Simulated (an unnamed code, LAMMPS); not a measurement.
**Li+ triflate in gamma-butyrolactone and sulfolane and fluoroethylene carbonate at 410 K (233 atoms): a short ab initio trajectory**

Aim: follow Li+ triflate in gamma-butyrolactone and sulfolane and fluoroethylene carbonate at 410 K (233 atoms) for a short time with forces from DFT, then look at structure and electrons in the last frame.

Calculated with the unnamed code; Kohn-Sham DFT, PBE+D3(BJ), PAW (set soft_2), plane waves.

## (1) The structure

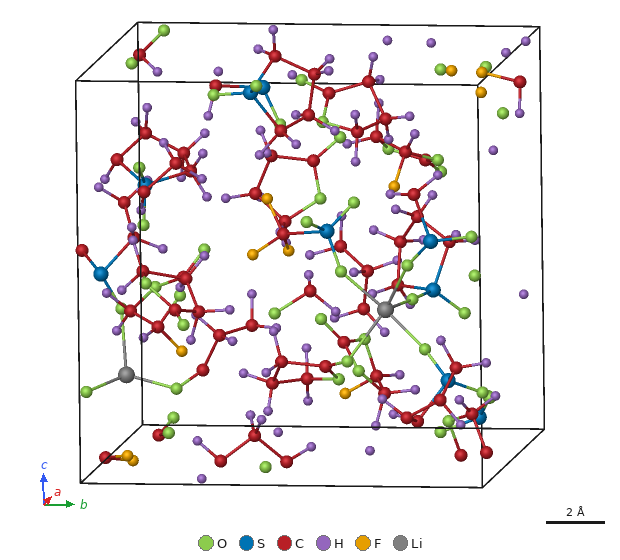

Start, viewed slightly off an axis; oxygen green, sulfur blue, carbon red, hydrogen purple, fluorine orange, lithium grey. Bonds to atoms that aren't drawn are left out. Some periodic images of atoms are drawn too.

The cell holds 233 atoms: 45 O, 9 S, 65 C, 101 H, 11 F and 2 Li. Cell: a = 14.108 Å, b = 14.108 Å, c = 14.108 Å, α = 90.0°, β = 90.0°, γ = 90.0°. 5 gamma-butyrolactone, 7 sulfolane, 5 fluoroethylene carbonate, 2 Li+, 2 triflate placed at random, at 1.25 g/cm³; overlaps pushed apart, then 10 ps at 550 K with Joung-Cheatham ions (J. Phys. Chem. B 112, 9020 (2008)); MMFF94 bonds, angles, torsions, charges and radii (Halgren, J. Comput. Chem. 17, 490 (1996)) in harmonic and 12-6 forms; charges of ions scaled by 0.8. Snapshot after 30 ps at 410 K and fixed volume.

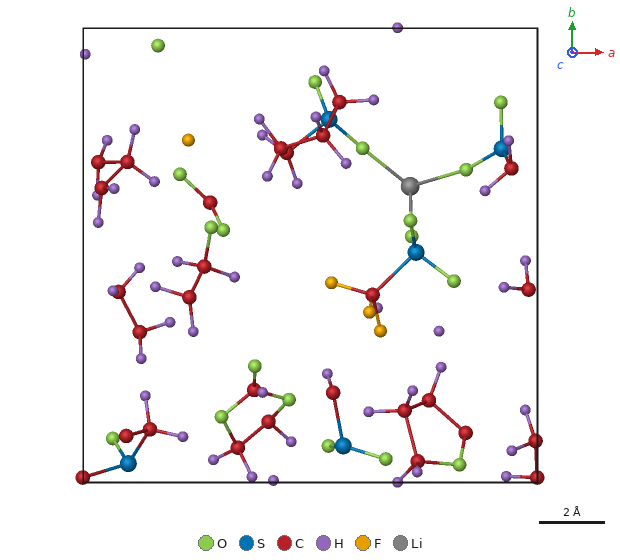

A slice 6 Å thick through the middle of the cell. Bonds to atoms that aren't drawn are left out.

What the set-up can't give: The network of contacts between molecules at the start is that of the classical potential that made the cell. The density was typed from a rule of thumb and may lie off the real one at this temperature. The Brillouin zone is sampled at Γ only, in a cell whose shortest periodic width is 14 Å.

## (2) The classical run that made the cell

A classical potential makes the cell.

This step: classical MD, Joung-Cheatham ions (J. Phys. Chem. B 112, 9020 (2008)); MMFF94 bonds, angles, torsions, charges and radii (Halgren, J. Comput. Chem. 17, 490 (1996)) in harmonic and 12-6 forms; charges of ions scaled by 0.8 (LAMMPS 22 Jul 2025 - Update 4).

Input file in.lmp:

```
# Li+ triflate in gamma-butyrolactone and sulfolane and fluoroethylene carbonate
units real
atom_style full
boundary p p p
bond_style harmonic
angle_style harmonic
dihedral_style opls
improper_style harmonic
special_bonds lj 0 0 0.5 coul 0 0 0.75
read_data data.lmp
neigh_modify delay 0 every 1 check yes one 4000
comm_modify cutoff 12.0
timestep 0.5
thermo_style custom step time temp pe press density
thermo_modify norm yes
# push overlapping molecules apart
pair_style soft 2.6
pair_coeff * * 0.0
variable a equal ramp(1,60)
fix ad all adapt 1 pair soft a * * v_a
velocity all create 550 48921 mom yes dist gaussian
fix lim all nve/limit 0.03
fix lan all langevin 550 550 50 48922 zero yes
thermo 1000
run 3000 post no
unfix ad
pair_style lj/cut/coul/long 9.0
pair_modify mix arithmetic tail yes
pair_coeff 1 1 0.0763 3.0960   # O
pair_coeff 2 2 0.2681 3.4180   # S
pair_coeff 3 3 0.0678 3.3680   # C
pair_coeff 4 4 0.0216 2.5400   # H
pair_coeff 5 5 0.0763 2.9870   # O
pair_coeff 6 6 0.0678 3.4070   # C
# [... 21 lines left out ...]
compute msd all msd com yes
thermo 7500
fix md all nvt temp 410 410 100
run 30000 post no
print "== T410: mean square displacement over the hold $(c_msd[4]:%.2f) A^2"
unfix md
uncompute msd
write_dump all custom T410.dump id type xs ys zs modify sort id
```

Command:

```console
lmp -in in.lmp -log none -nocite
```

Numbers of over 12 decimals in the logs are rounded to 6 here.

The program printed:

```text
LAMMPS (22 Jul 2025 - Update 4)
Reading data file ...
  orthogonal box = (0 0 0) to (14.10825 14.10825 14.10825)
  233 atoms
  orthogonal box = (0 0 0) to (14.10825 14.10825 14.10825)
  229 bonds
  429 angles
  540 dihedrals
  10 impropers
   Step          Time           Temp          PotEng         Press         Density
         0   0              550            0.44301075    -793.80745      1.2500001
      1000   500            506.90282      1.6714328      18724.03       1.2500001
      2000   1000           511.3011       1.7107793      14189.733      1.2500001
      3000   1500           509.23362      1.7881945      23649.179      1.2500001
PPPM initialization ...
WARNING: System is not charge neutral, net charge = -0.00016
  G vector (1/distance) = 0.29188423
  grid = 8 8 8
  estimated relative force accuracy = 4.444844e-05
[... 15 lines left out ...]
      2000   1000           522.9858      -0.37853344    -5119.3226      1.2500001
   Step          Time           Temp          PotEng         Press         Density
      2000   1000           522.9858      -0.37853344    -5119.3226      1.2500001
[... 5 lines left out ...]
   Step          Time           Temp          PotEng         Press         Density
[... 4 lines left out ...]
   Step          Time           Temp          PotEng         Press         Density
[... 2 lines left out ...]
     30000   29000          429.60785     -0.85535164     612.76256      1.2500001
     37500   36500          428.61647     -0.71076204    -1181.7918      1.2500001
     45000   44000          396.01616     -0.68132554     6974.2371      1.2500001
     47000   46000          404.45702     -0.70505877     5751.806       1.2500001
== T410: mean square displacement over the hold 13.92 A^2
```

Hardware: 1 thread of Arm Neoverse V2, shared host.

The input also reads data.lmp (atoms, bonds and types; not printed here).

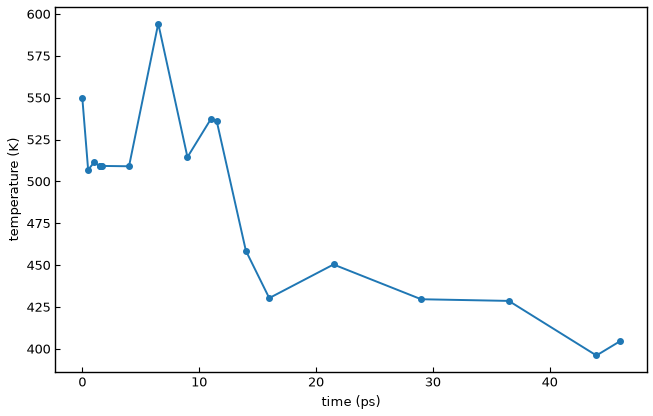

Temperature against time.

## (3) Single point at the start

A single point comes first, to see the forces before anything moves.

Input file input.yaml:

```yaml
crystal:
  lattice:
    - [14.10825, 0.0, 0.0]
    - [0.0, 14.10825, 0.0]
    - [0.0, 0.0, 14.10825]
  atoms:
    - { symbol: O, position: [0.80763, 0.21704, 0.84996] }
    - { symbol: S, position: [0.86805, 0.29919, 0.8477] }
    - { symbol: O, position: [0.97392, 0.29707, 0.84904] }
    - { symbol: C, position: [0.83011, 0.37922, 0.75942] }
    - { symbol: C, position: [0.77734, 0.45744, 0.80669] }
    - { symbol: C, position: [0.82887, 0.46482, 0.90097] }
    - { symbol: C, position: [0.8342, 0.36673, 0.94392] }
    - { symbol: H, position: [0.89198, 0.4073, 0.71712] }
    - { symbol: H, position: [0.78326, 0.33304, 0.7057] }
    - { symbol: H, position: [0.78048, 0.52163, 0.76797] }
    - { symbol: H, position: [0.70751, 0.43631, 0.8173] }
    - { symbol: H, position: [0.91085, 0.48794, 0.8977] }
    - { symbol: H, position: [0.79221, 0.50867, 0.94494] }
    - { symbol: H, position: [0.8877, 0.35471, 0.00168] }
    - { symbol: H, position: [0.76729, 0.33528, 0.97093] }
    - { symbol: O, position: [0.0653, 0.09683, 0.42578] }
    - { symbol: S, position: [0.09948, 0.04154, 0.50598] }
    - { symbol: O, position: [0.16494, 0.96148, 0.50224] }
    - { symbol: C, position: [0.14715, 0.11699, 0.59011] }
    - { symbol: C, position: [0.09496, 0.10234, 0.68513] }
    - { symbol: C, position: [0.99565, 0.09141, 0.65143] }
    - { symbol: C, position: [0.99928, 0.01084, 0.57906] }
    - { symbol: H, position: [0.21958, 0.10081, 0.6054] }
    - { symbol: H, position: [0.1369, 0.19061, 0.56478] }
    - { symbol: H, position: [0.11538, 0.03626, 0.71936] }
    - { symbol: H, position: [0.10291, 0.15976, 0.7394] }
    - { symbol: H, position: [0.94345, 0.06985, 0.70984] }
    - { symbol: H, position: [0.97312, 0.15943, 0.61681] }
    - { symbol: H, position: [0.0046, 0.94244, 0.61858] }
    - { symbol: H, position: [0.9313, 0.0136, 0.54331] }
    - { symbol: O, position: [0.51052, 0.88132, 0.35798] }
    - { symbol: S, position: [0.54111, 0.79905, 0.41024] }
    [... 195 atom lines left out ...]
    - { symbol: C, position: [0.18133, 0.03485, 0.03799] }
    - { symbol: F, position: [0.12235, 0.11217, 0.04007] }
    - { symbol: F, position: [0.15706, 0.98386, 0.95878] }
    - { symbol: F, position: [0.27118, 0.07568, 0.03027] }
    - { symbol: Li, position: [0.0435, 0.11065, 0.26447] }
    - { symbol: Li, position: [0.71966, 0.65174, 0.33364] }
kpoints:
  mp_grid: { grid: [1, 1, 1] }
hamiltonian:
  xc: pbe
  dispersion: d3bj
scf:
  occupations: { method: fixed }
output:
  forces: true
```

Command:

```console
dft run input.yaml --threads 4 --pin off --max-ram 8192MiB --backend cpu --events-out ev --progress --plain --runs-dir out
```

The program printed:

```text
Engine: dft, aarch64-unknown-linux-gnu
Pseudopotentials: kind: paw
Pseudopotential: O, paw, valence charge 6, recommended cutoff 420 eV (normal), O.paw
Pseudopotential: S, paw, valence charge 6, recommended cutoff 420 eV (normal), S.paw
Pseudopotential: C, paw, valence charge 4, recommended cutoff 420 eV (normal), C.paw
Pseudopotential: H, paw, valence charge 1, recommended cutoff 420 eV (normal), H.paw
Pseudopotential: F, paw, valence charge 7, recommended cutoff 420 eV (normal), F.paw
Pseudopotential: Li, paw, valence charge 3, recommended cutoff 420 eV (normal), Li.paw
Functional definition: PBE
  parameter kappa = 0.804
  parameter beta = 0.066725
  exchange = pbe_x(kappa = kappa, mu = beta*pi^2/3)
  correlation = pbe_c(beta = beta)
Crystal: 233 atoms, lattice volume = 2808.144 Å³
Basis set: ecut = 420 eV, 54891 PW (Γ), exchange–correlation on 192×192×192 points (8 copies of the dense FFT grid, shifted against one another)
Bands: 617, of which v1, the nominal top of the filled ones, is band 384 counted from 1 (383 counted from 0)
Symmetry: 1 space group operations
Space group: P1 (ITA 1), of the structure as read, at distance tolerance 1.4e-4 Å
k-points: 1
Non-local potential: O, projectors of the file, l = 0: 2, l = 1: 2, l = 2: 1
Non-local potential: S, projectors of the file, l = 0: 2, l = 1: 2, l = 2: 2
Non-local potential: C, projectors of the file, l = 0: 2, l = 1: 2, l = 2: 1
Non-local potential: H, projectors of the file, l = 0: 2, l = 1: 1
Non-local potential: F, projectors of the file, l = 0: 2, l = 1: 2, l = 2: 1
Non-local potential: Li, projectors of the file, l = 0: 3, l = 1: 2, l = 2: 1
PAW form: soft (Blöchl's): semilocal exchange-correlation on the pseudo side does not see the compensation charge
PAW one-centre angular grid: O, 110 points (default); XC on 64 Gauss nodes
PAW one-centre angular grid: S, 110 points (default); XC on 64 Gauss nodes
PAW one-centre angular grid: C, 110 points (default); XC on 64 Gauss nodes
PAW one-centre angular grid: H, 110 points (default); XC on 64 Gauss nodes
PAW one-centre angular grid: F, 110 points (default); XC on 64 Gauss nodes
PAW one-centre angular grid: Li, 110 points (default); XC on 64 Gauss nodes
Initial density: superposition of atomic densities (neutral atoms: chi_scale 0, normalization atom), corrected by the library's trained network
Initial wavefunctions: pseudopotential atomic-orbital guess
Functional: x = pbe(κ = 0.804, μ = 0.219515), c = pbe(β = 0.066725)
SCF iter   1: F=—  HF=-60854.289271 eV  |F-HF|=—  |Δ(HF+E_count)|=         —  Δρ=6.72e-3  dr2=1.45e0  ethr=1.77e-3  ⟨swp⟩=5.0  Hψ=2043  notcnv=0  defer=227
preconditioner: auto → Resta (q_TF=auto, 2.198 Å⁻¹)  ε∞=2.4  [insulator: Δε(μ)=4.247 eV  Ē_g=16.037 eV  n_scr=484 (ndim 8)  ℏωp=19.0 eV  f_vac=0.309  ε∞_Penn≈2.4]
SCF iter   2: F=—  HF=-60853.934136 eV  |F-HF|=—  |Δ(HF+E_count)|=   3.55e-1  Δρ=3.74e-3  dr2=3.13e-1  ethr=1.88e-4  ⟨swp⟩=2.0  Hψ=973  notcnv=0  defer=231
SCF iter   3: F=—  HF=-60853.904234 eV  |F-HF|=—  |Δ(HF+E_count)|=   2.99e-2  Δρ=1.57e-3  dr2=9.60e-2  ethr=4.08e-5  ⟨swp⟩=2.0  Hψ=753  notcnv=0  defer=118
automatic band count: iteration 3 solves 504 bands in place of 617: the levels show a gap, and the empty bands left out lie too high to hold charge; the band table lists the bands solved (type scf.n_extra_bands for more)
SCF iter   4: F=—  HF=-60853.891219 eV  |F-HF|=—  |Δ(HF+E_count)|=   1.30e-2  Δρ=6.01e-4  dr2=1.27e-2  ethr=1.25e-5  ⟨swp⟩=3.0  Hψ=762  notcnv=0  defer=118
SCF iter   5: F=—  HF=-60853.889002 eV  |F-HF|=—  |Δ(HF+E_count)|=   2.22e-3  Δρ=3.50e-4  dr2=3.76e-3  ethr=1.65e-6  ⟨swp⟩=3.0  Hψ=883  notcnv=0  defer=118
SCF iter   6: F=—  HF=-60853.888170 eV  |F-HF|=—  |Δ(HF+E_count)|=   8.31e-4  Δρ=1.10e-4  dr2=3.84e-4  ethr=4.90e-7  ⟨swp⟩=3.0  Hψ=762  notcnv=0  defer=118
SCF iter   7: F=—  HF=-60853.888061 eV  |F-HF|=—  |Δ(HF+E_count)|=   1.10e-4  Δρ=4.77e-5  dr2=6.35e-5  ethr=5.00e-8  ⟨swp⟩=3.0  Hψ=759  notcnv=0  defer=117
SCF iter   8: F=—  HF=-60853.891613 eV  |F-HF|=—  |Δ(HF+E_count)|=   3.55e-3  Δρ=2.51e-5  dr2=1.64e-5  ethr=8.27e-9  ⟨swp⟩=3.0  Hψ=778  notcnv=0  defer=115
SCF iter   9: F=—  HF=-60853.891609 eV  |F-HF|=—  |Δ(HF+E_count)|=   3.47e-6  Δρ=7.01e-6  dr2=1.54e-6  ethr=2.13e-9  ⟨swp⟩=3.0  Hψ=759  notcnv=0  defer=116
SCF iter  10: F=—  HF=-60853.891609 eV  |F-HF|=—  |Δ(HF+E_count)|=   3.05e-7  Δρ=4.05e-6  dr2=4.28e-7  ethr=2.01e-10  ⟨swp⟩=2.0  Hψ=775  notcnv=0  defer=116
SCF iter  11: F=-60853.891609 eV  HF=-60853.891609 eV  |F-HF|=3.32e-8  |Δ(HF+E_count)|=   1.37e-7  Δρ=1.13e-6  dr2=4.25e-8  ethr=1.30e-11  ⟨swp⟩=3.0  Hψ=1865  notcnv=0
SCF 1 converged in 11 iterations: F = -60853.891609 eV  dr2 = 4.25e-8
  greatest PAW one-centre occupation: 1.000 electrons in one spin orbital (limit 2), on the Li atom at site 231 (counted from 0), in its partial waves of l = 0
SCF converged after 11 iterations
Free energy (F): -60853.891609 eV
Harris-Foulkes:  -60853.891609 eV  (|F-HF|=3.32e-8)
Internal energy: -60853.891609 eV  (E = F + TS)
E sigma→0 (E₀):  -60853.891609 eV
Fermi energy:    -0.650561 eV
--- Per-component energies (eV) ---
  E_band       = -6795.454949
  E_kinetic    = 18653.655345
  E_local      = -71052.413144  (includes V_loc(G=0)·N_el)
  E_nonlocal   = 5089.941294
  E_hartree    = 27339.780508
  E_xc         = -9132.603576
  E_vxc        = -11224.057904  (∫ρ·V_xc dr)
  E_paw        = -21297.013888  (= ΣΔE_a)
  E_vpaw       = -2942.132345  (= ΣTr[D̂ρ^β])
  E_aug_tail   = -0.005700  (compensation charges beyond the density's cutoff)
  E_ewald      = -10442.883240
  E_disp       = -12.349208  (pairwise vdW)
  E_smearing   = -0.000000  (= −TS)
  E_closure    = -0.000000  (closes the sum)
  Σ components = -60853.891609   (vs F -60853.891609, Δ=0.00e0)
--- Forces (eV/Å), atoms counted from 1 ---
  atom   1  O     -0.18334206    -1.72289130    -0.73889476
  atom   2  S      2.32567153     0.34715395     0.48653674
  atom   3  O     -1.46202121    -0.74229532    -0.52697867
  atom   4  C     -0.51702618    -1.39051337    -4.21863392
  atom   5  C      2.21644652    -0.48708118     0.71047784
  atom   6  C      3.22403113    -0.56419726    -0.32696145
  atom   7  C     -0.20167963    -0.08376634     1.93754298
  atom   8  H     -0.61325728    -0.54425580     0.62304130
  atom   9  H      1.38102777     1.36643185     1.42037569
  atom  10  H     -0.02991154     0.97280731    -0.80380798
  atom  11  H     -2.12277158    -0.36351498     0.40205077
  atom  12  H     -2.46311493    -0.18410521    -0.34396942
  atom  13  H     -1.24330801     2.18145168     2.10560056
  atom  14  H     -0.40469326     0.47873978    -0.64420160
[...]
atom 232  Li     0.08547081    -0.75323045     0.10618268
  atom 233  Li     0.37122935     0.24318250     0.16719168
  max |Σ_I F_I| component: 4.98e-5 eV/Å
```

The job ended after 48 s (4 threads of Arm Neoverse V2, shared host; peak memory 4 GiB; 3 min of CPU time).

The run gave:

```
free energy            : -60853.8916 eV
free energy per atom   : -261.1755 eV/atom
SCF cycles             : 11
r.m.s. force component : 1.151 eV/Å
longest force          : 5.609 eV/Å
Fermi energy           : -0.6506 eV
```

The r.m.s. force component of 1.2 eV/Å sets the starting point.

Neighbours are counted within 1.34 Å (H-C), 1.85 Å (C-C), 1.73 Å (C-O), 1.62 Å (C-F), 2.21 Å (C-S), 1.88 Å (O-S), 2.27 Å (O-Li).

Length of the force by element and coordination:

| element | coordination | atoms | mean length of the force (eV/Å) | spread | least | most |
| --- | --- | --- | --- | --- | --- | --- |
| C | all | 65 | 2.37 | 1.18 | 0.496 | 5.61 |
| C | 3 | 10 | 2.73 | 1.32 | 0.857 | 5.61 |
| C | 4 | 55 | 2.30 | 1.13 | 0.496 | 5.13 |
| F | all | 11 | 1.33 | 0.551 | 0.621 | 2.50 |
| H | all | 101 | 1.30 | 0.916 | 0.236 | 5.26 |
| Li | all | 2 | 0.620 | 0.146 | 0.474 | 0.765 |
| Li | 3 | 1 | 0.765 | 0 | 0.765 | 0.765 |
| Li | 4 | 1 | 0.474 | 0 | 0.474 | 0.474 |
| O | all | 45 | 1.59 | 0.700 | 0.465 | 3.41 |
| O | 1 | 23 | 1.62 | 0.707 | 0.719 | 3.41 |
| O | 2 | 22 | 1.56 | 0.693 | 0.465 | 2.88 |
| S | all | 9 | 2.41 | 0.720 | 1.28 | 3.62 |

[end of part 1 of 3]

[Logs are printed without paths, hosts, clocks, repeated set-up lines and the standing remarks that a program may print on its own settings, such as how far it seeks lower states.]

[Hosts, paths, dates, database ids (printed as entryN), source tags and the programs' standing remarks are cut or masked in the printed files.]

[The MMFF94 radii named for the starting cell were scaled by 0.96; in molecules described by MMFF94, hydrogen bound to N, O or S took a small fixed 12-6 site in their place.]
